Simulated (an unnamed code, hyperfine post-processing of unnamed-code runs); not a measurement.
# 7Li NMR of paramagnetic LiFePO4, part 2 of 2

Wanted: contact shifts and dipolar anisotropies of 7Li, 31P and 17O in paramagnetic LiFePO4 at 298 K.

DFT, PBEsol+U, plane-wave PAW, default files, collinear spin, scalar-relativistic.

So far: The structure; The ferromagnetic state.

## 3. One ion reversed at a time

Above the ordering point the moments are not free: their couplings set the Weiss constant, which scales every shift. Reversing one ion measures these couplings, and shows at once how much of each shift that ion sends.

Input file input.yaml:

```yaml
crystal:
  lattice:
    - [2.571368, -4.468232, 0.0]
    - [2.571368, 4.468232, 0.0]
    - [-0.651816, 0.0, 8.177387]
  atoms:
    - { symbol: Fe, position: [0.6153529866, 0.2950260908, 0.8056016962], spin: -3.3 }
    - { symbol: Fe, position: [0.2950260908, 0.6153529866, 0.3056016962], spin: 3.3 }
    - { symbol: P, position: [0.6643898831, 0.2773751462, 0.194537417] }
    - { symbol: P, position: [0.2773751462, 0.6643898831, 0.694537417] }
    - { symbol: O, position: [0.6134020894, 0.5314323379, 0.2566115754] }
    - { symbol: O, position: [0.8898267243, 0.2513783662, 0.315018532] }
    - { symbol: O, position: [0.8158078136, 0.364885161, 0.0296048006] }
    - { symbol: O, position: [0.3695092857, -0.0303870861, 0.1758030769] }
    - { symbol: O, position: [0.5314323379, 0.6134020894, 0.7566115754] }
    - { symbol: O, position: [0.2513783662, 0.8898267243, 0.815018532] }
    - { symbol: O, position: [0.364885161, 0.8158078136, 0.5296048006] }
    - { symbol: O, position: [-0.0303870861, 0.3695092857, 0.6758030769] }
    - { symbol: Li, position: [0.7999136014, 1.0575515998, 0.5142219018] }
    - { symbol: Li, position: [1.0575515998, 0.7999136014, 1.0142219018] }
magnetization:
  spin_polarized: true
kpoints:
  mp_grid: { grid: [6, 6, 3] }
scf:
  lower_state_search: "off"
  occupations: { method: fermi_dirac, width: 0.02 }
hamiltonian:
  xc: pbesol
  hubbard: [{ species: Fe, l: d, u_eff: 4 }]
output:
  efg:
    contact_densities: true
    quadrupole_moments_barn: { O: -0.02558, Li: -0.0401 }
  forces: false
```

Started as:

```bash
$ dft run input.yaml --threads 4 --pin off --max-ram 8192MiB --backend cpu --events-out ev --progress --plain --runs-dir out
```

Output:

```text
[a pick of lines, long numbers rounded; other set-up, energy and force rows are left out]
[...]
atom   1  Fe V_zz =   +15.847933   η = 0.8851   by run symmetry: allowed
[...]
atom   2  Fe V_zz =   +15.847861   η = 0.8851   by run symmetry: allowed
[...]
atom   3  P  V_zz =    -0.850806   η = 0.4458   by run symmetry: allowed
[...]
atom   4  P  V_zz =    -0.850816   η = 0.4458   by run symmetry: allowed
[...]
atom   5  O  V_zz =    +9.343638   η = 0.2478   by run symmetry: allowed   C_q = -5.7792 MHz
[...]
atom   6  O  V_zz =    +7.959810   η = 0.7495   by run symmetry: allowed   C_q = -4.9233 MHz
[...]
atom   7  O  V_zz =    +8.711067   η = 0.4709   by run symmetry: allowed   C_q = -5.3880 MHz
[...]
atom   8  O  V_zz =    +9.140449   η = 0.4004   by run symmetry: allowed   C_q = -5.6536 MHz
[...]
atom   9  O  V_zz =    +9.343600   η = 0.2478   by run symmetry: allowed   C_q = -5.7792 MHz
[...]
atom  10  O  V_zz =    +7.959774   η = 0.7495   by run symmetry: allowed   C_q = -4.9233 MHz
[...]
atom  11  O  V_zz =    +8.711097   η = 0.4709   by run symmetry: allowed   C_q = -5.3880 MHz
[...]
atom  12  O  V_zz =    +9.140431   η = 0.4004   by run symmetry: allowed   C_q = -5.6536 MHz
[...]
atom  13  Li V_zz =    +0.213412   η = 0.0700   by run symmetry: allowed   C_q = -0.2069 MHz
[...]
atom  14  Li V_zz =    +0.213412   η = 0.0700   by run symmetry: allowed   C_q = -0.2069 MHz
[...]
Occupation matrices written to <dir>
```

The job ended after 1.8 min (4 threads of Arm Neoverse V1, shared host; peak memory 1.4 GiB).

The parallel state has -15274.9693 eV at zero smearing. Each flip reverses one ion with all its periodic images. It gives an energy and, by half the change of the contact field, the share of that set of ions in each shift at 298 K (ppm; atoms of one site can get unlike shares):

| atom reversed | energy (eV) | change (meV) | Li | P | O(1) | O(2) | O(3) | O(4) |
| --- | --- | --- | --- | --- | --- | --- | --- | --- |
| Fe1 | -15274.9727 | -3.4 | -20 / 84 | 3740 / 8890 | 200 / 12800 | 804 / 9230 | 907 / 14000 | 272 / 11300 |

In mean-field theory Θ = ΔE (S + 1) / (6 S k_B): Θ = -10 K. Couplings between an ion and its own images are missing, and in this cell images lie no farther than 1.2 times the shortest distance between magnetic ions, so couplings that may matter are lost and this Θ is not relied on. Θ = 0 is used for the shifts.

## 4. Cost against result

Spin transfer to the ligands hangs on how far the functional delocalises the open shell, so other levels show how much the fields depend on it.

Contact fields (T) with all moments parallel; times on 4 threads of Arm Neoverse V1, shared host.

| level | moment (μB) | time | Li | P | O(1) | O(2) | O(3) | O(4) |
| --- | --- | --- | --- | --- | --- | --- | --- | --- |
| PBEsol +U Fe 4 eV | 8.00 | 71 s | 0.0142 | 2.80 | 2.88 | 2.23 | 3.31 | 2.57 |
| LDA +U Fe 5.3 eV | 8.00 | 71 s | 0.00709 | 2.55 | 2.46 | 1.85 | 2.92 | 2.22 |
| PBEsol +U Fe 3 eV | 8.00 | 65 s | 0.0154 | 2.89 | 3.12 | 2.39 | 3.51 | 2.76 |

## 5. Shifts at temperature

The shift is δ = B · g μB (S + 1) / (3 k_B (T − Θ)) with g = 2; at 298 K and Θ = 0 K one tesla gives 4508 ppm. The anisotropy is a sum over point dipoles on the Fe ions, scaled alike; on atoms bound to Fe, spin in their own p shell adds an anisotropy that this leaves out.

| site | nucleus | δ_iso (ppm) | with the calculated Θ | reduced anisotropy (ppm) | asymmetry |
| --- | --- | --- | --- | --- | --- |
| Li | 7Li | 64 | 62 | -899 | 0.72 |
| P | 31P | 12600 | 12200 | 503 | 0.74 |
| O(1) | 17O | 13000 | 12600 | 4660 | 0.05 |
| O(2) | 17O | 10000 | 9710 | 4610 | 0.00 |
| O(3) | 17O | 14900 | 14500 | 4670 | 0.06 |
| O(4) | 17O | 11600 | 11200 | 4000 | 0.10 |

The reduced anisotropy is δ_zz − δ_iso, with zz the principal value farthest from δ_iso. The Weiss constant adds its own doubt: exchange couplings from semilocal functionals with a U can miss even their sign, and a Θ lower by 100 K would lower every shift by 25 %.

7Li MAS at 9.4 T (155.6 MHz), 20 kHz, 298 K; contact and dipolar shift alone, no orbital or quadrupolar part; lines under 1.5 % of the strongest are left out. Lines of the NMR spectrum (strongest = 100):

| position (ppm) | label | intensity |
| --- | --- | --- |
| -964.4 | Li -8 | 4.6 |
| -835.8 | Li -7 | 13 |
| -707.2 | Li -6 | 31 |
| -578.7 | Li -5 | 53 |
| -450.1 | Li -4 | 61 |
| -321.5 | Li -3 | 56 |
| -193.0 | Li -2 | 40 |
| -64.4 | Li -1 | 78 |
| 64.2 | Li centre | 96 |
| 192.8 | Li +1 | 100 |
| 321.3 | Li +2 | 88 |
| 449.9 | Li +3 | 75 |
| 578.5 | Li +4 | 73 |
| 707.1 | Li +5 | 42 |
| 835.6 | Li +6 | 17 |
| 964.2 | Li +7 | 5.5 |

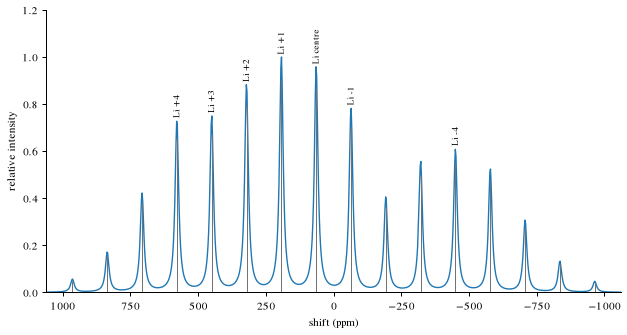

The NMR spectrum, broadened with Lorentzians of width 16 ppm; bars mark the lines.

31P MAS at 9.4 T (162.2 MHz), 20 kHz, 298 K; contact and dipolar shift alone, no orbital or quadrupolar part; lines under 1.5 % of the strongest are left out. NMR lines, with heights relative to the strongest:

| position (ppm) | label | intensity |
| --- | --- | --- |
| 12011.2 | P -5 | 1.8 |
| 12134.5 | P -4 | 8.2 |
| 12257.8 | P -3 | 28 |
| 12381.2 | P -2 | 61 |
| 12504.5 | P -1 | 100 |
| 12627.8 | P centre | 69 |
| 12751.2 | P +1 | 61 |
| 12874.5 | P +2 | 54 |
| 12997.8 | P +3 | 36 |
| 13121.2 | P +4 | 13 |
| 13244.5 | P +5 | 3.6 |

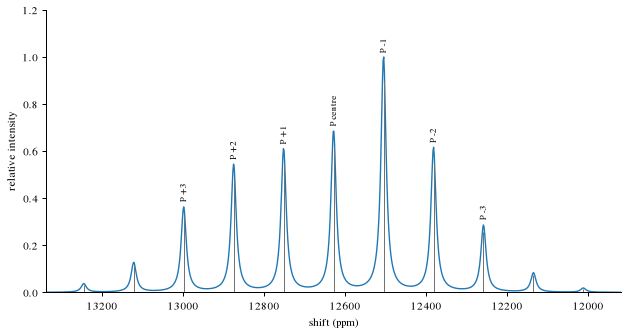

The NMR spectrum, broadened with Lorentzians of width 15 ppm; bars mark the lines.

## 6. What came out

```yaml
spin_of_fe: 2.00
weiss_constant_mean_field_rough_not_used: -10 K
7li_contact_shift_at_298_k_theta_0_k: 64 ppm
31p_contact_shift_at_298_k_theta_0_k: 12600 ppm
17o_contact_shift_at_298_k_theta_0_k: 13000, 10000, 14900, 11600 ppm
```

What this shows: At 298 K the Fe moments shift 7Li on Li by 64 ppm, 31P on P by 12600 ppm, 17O on O(1) by 13000 ppm, 17O on O(2) by 10000 ppm, 17O on O(3) by 14900 ppm and 17O on O(4) by 11600 ppm, scaled with a pure Curie law. No measured Weiss constant is at hand, and the one from single flips is too rough to scale with, so the shifts are given for a pure Curie law; each 30 K of Θ would move them by about 10 %. The calculated Θ of -10 K would multiply them by 0.97. Over the levels shown that keep the moment, the field at Li runs from 0.00709 T (LDA +U Fe 5.3 eV) to 0.0154 T (PBEsol +U Fe 3 eV). 2 further runs of this session (trial settings, or flips that did not finish) are not shown. All this holds only well above the ordering temperature and the strongest exchange, neither of which is computed. The orbital (chemical) shift and the pseudocontact shift from g anisotropy are not included. The moment is taken as spin only; Fe in this state can carry an orbital part, which raises the real effective moment. For anions bound to the magnetic ion the point-dipole anisotropy lacks the spin in their own p orbitals, and their lines are broad and relax fast. The dipole sum is for a spherical crystallite; bulk susceptibility, which broadens real lines, and quadrupolar couplings are left out.

[Logs are printed without paths, hosts, clocks, repeated set-up lines and the standing remarks that a program may print on its own settings, such as how far it seeks lower states.]

[Hosts, paths, dates, database ids (printed as entryN), source tags and the programs' standing remarks are cut or masked in the printed files.]
